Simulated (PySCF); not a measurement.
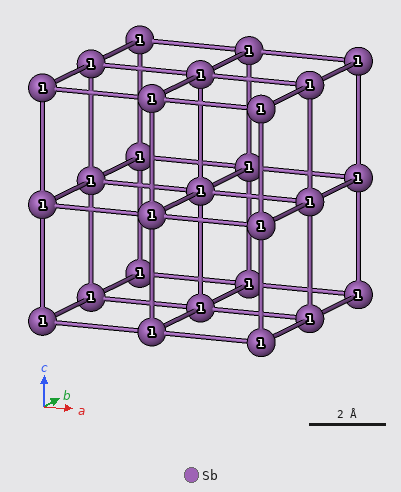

*The structure as given in the input (ball-and-stick view of the cell of the calculation, repeated 2 × 2 × 2, seen slightly off an axis; atoms are numbered from 1 in the order of the input). An atom can appear more than once, as a periodic image.*

## Charges calculation, with input and output: Sb

Sb (Pm-3m, 1 atom in the cell), computed with Kohn-Sham DFT of a periodic cell in Gaussian orbitals, PBE0(a), DZVP-MOLOPT-HYB/GTH-HYB (UZH), no spin polarisation (PySCF 2.14.0).

The structure derives from an entry of the Crystallography Open Database. It belongs to a series of runs on one base structure; here: exact exchange share = 0.35.

### Input file
```python
import json
import numpy as np
from pyscf.pbc import gto, scf, dft, df

cell = gto.Cell()
cell.basis = 'DZVP-MOLOPT-HYB-GTH-q5'
cell.pseudo = 'GTH-HYB-q5'
cell.fromfile('POSCAR', format='poscar')
cell.ke_cutoff = 50  # hartree
cell.exp_to_discard = 0.02
cell.precision = 1e-08
cell.max_memory = 5880  # MB
cell.verbose = 4
cell.build()

res = {}
kpts = cell.make_kpts([4, 4, 4])
mf = dft.KRKS(cell, kpts, xc='0.35*HF + 0.65*GGA_X_PBE, GGA_C_PBE', exxdiv='ewald')
mf = mf.density_fit()
mf.with_df._cderi = 'cderi.h5'  # three-centre integrals saved by an earlier run on this cell, basis and mesh
mf.grids = dft.gen_grid.UniformGrids(cell)
mf = mf.smearing(sigma=0.00183747, method='fermi')  # hartree
mf.conv_tol = 1e-07
mf.max_cycle = 60

mf.kernel()
res.update(converged=bool(mf.converged), e_tot=mf.e_tot, nelec=cell.nelectron, nao=cell.nao, mesh=list(map(int, cell.mesh)), a=cell.lattice_vectors().tolist(), coords=cell.atom_coords().tolist(),
           mo_energy=[np.real(x).tolist() for x in mf.mo_energy], mo_occ=[np.real(x).tolist() for x in mf.mo_occ])
res.update(e_free=mf.e_free, e_zero=mf.e_zero)
res.update(kpts=cell.get_scaled_kpts(kpts).tolist())
res['parts'] = {k: float(np.real(v)) for k, v in mf.scf_summary.items() if np.isscalar(v)}
json.dump(res, open('results.json', 'w'))
if not mf.converged:
    raise SystemExit('SCF not converged')

print('levels (eV)')
for i, kp in enumerate(res['kpts'][:40]):
    print('k %7.4f %7.4f %7.4f  ' % tuple(kp), ' '.join('%.3f' % (x * 27.211386) for x in res['mo_energy'][i][:8]))

# Mulliken populations
dm, s = np.asarray(mf.make_rdm1()), np.asarray(mf.get_ovlp())
sites = cell.aoslice_by_atom()[:, 2:]
tot = np.einsum('kij,kji->i', dm, s).real / len(kpts)
res['mulliken'] = [cell.atom_charge(i) - tot[a0:a1].sum() for i, (a0, a1) in enumerate(sites)]
print('Mulliken charges', np.round(res['mulliken'], 5))
res['meta_lowdin'] = mf.mulliken_meta()[1].tolist()
res['done'] = True
json.dump(res, open('results.json', 'w'))
```

### File POSCAR
```
Sb
1.0
    3.1600000000      0.0000000000      0.0000000000
    0.0000000000      3.1600000000      0.0000000000
    0.0000000000      0.0000000000      3.1600000000
Sb
1
Direct
    0.0000000000      0.0000000000      0.0000000000
```

Machine: 4 threads of Intel Xeon (Emerald Rapids), 64 GiB of memory available, shared host.

Command:
```bash
OMP_NUM_THREADS=4 python -u run.py > log
```

### Log
```
UserWarning: Electron number 5 and spin 0 are not consistent in cell

  warnings.warn('Electron number %d and spin %d are not consistent '
Discarded 0 diffused primitive functions, 0 contracted functions

******** <class 'pyscf.pbc.scf.smearing.SmearingKRKS'> ********
method = SmearingKRKS
initial guess = minao
damping factor = 0
level_shift factor = 0
DIIS = <class 'pyscf.scf.diis.CDIIS'>
diis_start_cycle = 1
diis_space = 8
diis_damp = 0
SCF conv_tol = 1e-07
SCF conv_tol_grad = None
SCF max_cycles = 60
direct_scf = True
direct_scf_tol = 1e-13

******** PBC SCF flags ********
N kpts = 64
Exchange divergence treatment (exxdiv) = ewald
    madelung (= occupied orbital energy shift) = 0.11878426952071987
    Total energy shift due to Ewald probe charge = -1/2 * Nelec*madelung = -0.296960673802
Smearing method = fermi
DF object = <pyscf.pbc.df.df.GDF object>
XC functionals = 0.35*HF + 0.65*GGA_X_PBE, GGA_C_PBE
small_rho_cutoff = 0
Uniform grid, mesh = [21 21 21]
Set gradient conv threshold to 0.000316228

******** <class 'pyscf.pbc.df.rsdf_builder._RSNucBuilder'> ********
mesh = [9 9 9] (729 PWs)
ke_cutoff = 8.856820121520917
omega = 0.37818801988561696
exclude_d_aux = False
exclude_dd_block = True
j2c_eig_always = False
has_long_range = True
nelec by numeric integration = 4.99999973360773
init E= -5.68087576120525
    sigma = 0.00183747  Optimized mu = 0.211203576422  entropy = 0.200737405239
nelec by numeric integration = 5.000000000000011
    Total E(T) = -5.52575111941522  Free energy = -5.52611996837522  E0 = -5.52593554389522
cycle= 1 E= -5.52575111941522  delta_E= 0.155  |g|= 0.335  |ddm|=   18
    sigma = 0.00183747  Optimized mu = 0.237098710765  entropy = 0.171816627348
nelec by numeric integration = 5.000000000000025
    Total E(T) = -5.5272042388439  Free energy = -5.52751994674216  E0 = -5.52736209279303
cycle= 2 E= -5.5272042388439  delta_E= -0.00145  |g|= 0.0137  |ddm|= 1.49
    sigma = 0.00183747  Optimized mu = 0.234911594417  entropy = 0.169311540295
nelec by numeric integration = 5.000000000000026
    Total E(T) = -5.52721866237462  Free energy = -5.52752976725057  E0 = -5.5273742148126
cycle= 3 E= -5.52721866237462  delta_E= -1.44e-05  |g|= 0.00108  |ddm|= 0.0923
    sigma = 0.00183747  Optimized mu = 0.235017904439  entropy = 0.169322649287
nelec by numeric integration = 5.000000000000025
    Total E(T) = -5.5272186853717  Free energy = -5.52752981066008  E0 = -5.52737424801589
cycle= 4 E= -5.5272186853717  delta_E= -2.3e-08  |g|= 5.93e-05  |ddm|= 0.00779
    sigma = 0.00183747  Optimized mu = 0.235018206006  entropy = 0.169324161542
nelec by numeric integration = 5.000000000000025
    Total E(T) = -5.52721868281838  Free energy = -5.52752981088549  E0 = -5.52737424685193
Extra cycle  E= -5.52721868281838  delta_E= 2.55e-09  |g|= 8.73e-06  |ddm|= 0.00061
converged SCF energy = -5.52721868281838
levels (eV)
k  0.0000  0.0000  0.0000   -8.601 10.232 10.232 10.232 14.796 14.796 29.776 29.776
k  0.0000  0.0000  0.2500   -7.657 3.054 11.119 11.119 15.707 19.345 23.875 24.602
k  0.0000  0.0000  0.5000   -6.018 -0.979 12.414 12.414 16.787 21.028 21.028 23.312
k  0.0000  0.0000  0.7500   -7.657 3.054 11.119 11.119 15.707 19.345 23.875 24.602
k  0.0000  0.2500  0.0000   -7.657 3.054 11.119 11.119 15.707 19.345 23.875 24.602
k  0.0000  0.2500  0.2500   -6.696 3.779 4.411 11.992 17.237 19.441 24.718 25.281
k  0.0000  0.2500  0.5000   -5.015 -0.028 6.476 13.223 14.569 20.088 21.885 26.339
k  0.0000  0.2500  0.7500   -6.696 3.779 4.411 11.992 17.237 19.441 24.718 25.281
k  0.0000  0.5000  0.0000   -6.018 -0.979 12.414 12.414 16.787 21.028 21.028 23.312
k  0.0000  0.5000  0.2500   -5.015 -0.028 6.476 13.223 14.569 20.088 21.885 26.339
k  0.0000  0.5000  0.5000   -3.117 1.431 1.431 10.617 14.335 22.071 22.846 22.846
k  0.0000  0.5000  0.7500   -5.015 -0.028 6.476 13.223 14.569 20.088 21.885 26.339
k  0.0000  0.7500  0.0000   -7.657 3.054 11.119 11.119 15.707 19.345 23.875 24.602
k  0.0000  0.7500  0.2500   -6.696 3.779 4.411 11.992 17.237 19.441 24.718 25.281
k  0.0000  0.7500  0.5000   -5.015 -0.028 6.476 13.223 14.569 20.088 21.885 26.339
k  0.0000  0.7500  0.7500   -6.696 3.779 4.411 11.992 17.237 19.441 24.718 25.281
k  0.2500  0.0000  0.0000   -7.657 3.054 11.119 11.119 15.707 19.345 23.875 24.602
k  0.2500  0.0000  0.2500   -6.696 3.779 4.411 11.992 17.237 19.441 24.718 25.281
k  0.2500  0.0000  0.5000   -5.015 -0.028 6.476 13.223 14.569 20.088 21.885 26.339
k  0.2500  0.0000  0.7500   -6.696 3.779 4.411 11.992 17.237 19.441 24.718 25.281
k  0.2500  0.2500  0.0000   -6.696 3.779 4.411 11.992 17.237 19.441 24.718 25.281
k  0.2500  0.2500  0.2500   -5.721 4.727 4.727 6.828 18.625 19.713 19.713 25.514
k  0.2500  0.2500  0.5000   -3.990 0.912 7.044 8.209 15.247 16.073 20.589 26.404
k  0.2500  0.2500  0.7500   -5.721 4.727 4.727 6.828 18.625 19.713 19.713 25.514
k  0.2500  0.5000  0.0000   -5.015 -0.028 6.476 13.223 14.569 20.088 21.885 26.339
k  0.2500  0.5000  0.2500   -3.990 0.912 7.044 8.209 15.247 16.073 20.589 26.404
k  0.2500  0.5000  0.5000   -2.045 2.319 2.319 9.102 11.761 16.960 16.960 29.070
k  0.2500  0.5000  0.7500   -3.990 0.912 7.044 8.209 15.247 16.073 20.589 26.404
k  0.2500  0.7500  0.0000   -6.696 3.779 4.411 11.992 17.237 19.441 24.718 25.281
k  0.2500  0.7500  0.2500   -5.721 4.727 4.727 6.828 18.625 19.713 19.713 25.514
k  0.2500  0.7500  0.5000   -3.990 0.912 7.044 8.209 15.247 16.073 20.589 26.404
k  0.2500  0.7500  0.7500   -5.721 4.727 4.727 6.828 18.625 19.713 19.713 25.514
k  0.5000  0.0000  0.0000   -6.018 -0.979 12.414 12.414 16.787 21.028 21.028 23.312
k  0.5000  0.0000  0.2500   -5.015 -0.028 6.476 13.223 14.569 20.088 21.885 26.339
k  0.5000  0.0000  0.5000   -3.117 1.431 1.431 10.617 14.335 22.071 22.846 22.846
k  0.5000  0.0000  0.7500   -5.015 -0.028 6.476 13.223 14.569 20.088 21.885 26.339
k  0.5000  0.2500  0.0000   -5.015 -0.028 6.476 13.223 14.569 20.088 21.885 26.339
k  0.5000  0.2500  0.2500   -3.990 0.912 7.044 8.209 15.247 16.073 20.589 26.404
k  0.5000  0.2500  0.5000   -2.045 2.319 2.319 9.102 11.761 16.960 16.960 29.070
k  0.5000  0.2500  0.7500   -3.990 0.912 7.044 8.209 15.247 16.073 20.589 26.404
Mulliken charges [-0.]
 ** Mulliken pop on meta-lowdin orthogonal AOs **
 ** Mulliken pop  **
pop of  0 Sb 5s           1.71424
pop of  0 Sb 6s           0.04204
pop of  0 Sb 5px          1.06216
pop of  0 Sb 5py          1.06216
pop of  0 Sb 5pz          1.06216
pop of  0 Sb 6px          0.01720
pop of  0 Sb 6py          0.01720
pop of  0 Sb 6pz          0.01720
pop of  0 Sb 5dxy         0.00019
pop of  0 Sb 5dyz         0.00019
pop of  0 Sb 5dz^2        0.00253
pop of  0 Sb 5dxz         0.00019
pop of  0 Sb 5dx2-y2      0.00253
 ** Mulliken atomic charges  **
charge of    0Sb =     -0.00000
```

### Results in brief

- outcome: converged
- space group (tolerance 0.01 Å): Pm-3m (221)
- electrons treated: 5
- free energy: −150.4117 eV
- total energy: −150.4033 eV
- Fermi energy: 6.395 eV
- gap on the k-point mesh: none (metallic)
- wall time: 50 s (CPU time 3.5 min)
- peak memory: 0.6 GiB

Points of doubt noted for this run: coarse mesh; mesh coarse for exact exchange. The k-point mesh is coarse for a cell of this size, so the results may not be converged.
